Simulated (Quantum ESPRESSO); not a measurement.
CsCl, space group Pm-3m: infrared spectrum.

Computed with Quantum ESPRESSO 7.5: DFT PBEsol, scalar-relativistic, plane waves, PseudoDojo norm-conserving pseudopotentials. Run with cutoff 58 Ry, 6×6×6 k-mesh, fixed occupations, acoustic sum rule “simple”.

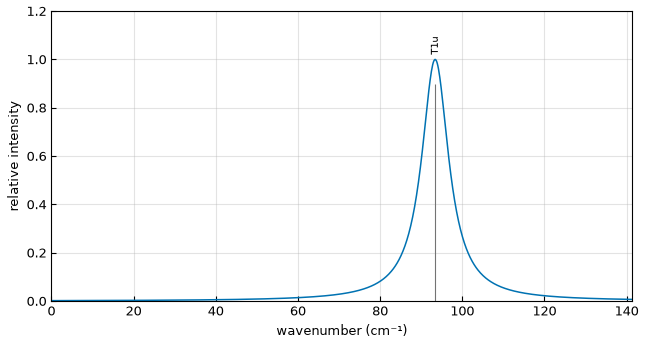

The infrared spectrum, broadened with Lorentzians of width 8 cm⁻¹; bars mark the lines.

Q: Read off the main features.

The strongest infrared line lies at 93 cm⁻¹ (T1u). 2 atoms give 3 optical modes at Γ; symmetry groups them and decides which can show, and 1 distinct line is stronger than 1 % of the strongest. The crystal has an inversion centre, so only odd (u) modes absorb infrared light.

Wall times in the study that this comes from, which may hold more runs than are used here (PBEsol, CsCl, 2 atoms, k-mesh 6×6×6, cutoff 58 Ry), on shared hosts:

| program | run | hardware | wall time |
| --- | --- | --- | --- |
| Quantum ESPRESSO's pw.x | SCF | 4 MPI ranks of Intel Xeon at 2.70GHz | 6.2 s |
| Quantum ESPRESSO's ph.x | phonons by linear response | 4 MPI ranks of Intel Xeon at 2.70GHz | 69 s |
| Quantum ESPRESSO's dynmat.x | zone-centre modes, IR and Raman | 1 thread of Intel Xeon at 2.70GHz | 0.72 s |

Each time is that of one step. Some steps read the files of earlier runs, which need not all be listed here.

[Hosts, paths, dates, database ids (printed as entryN), source tags and the programs' standing remarks are cut or masked in the printed files.]
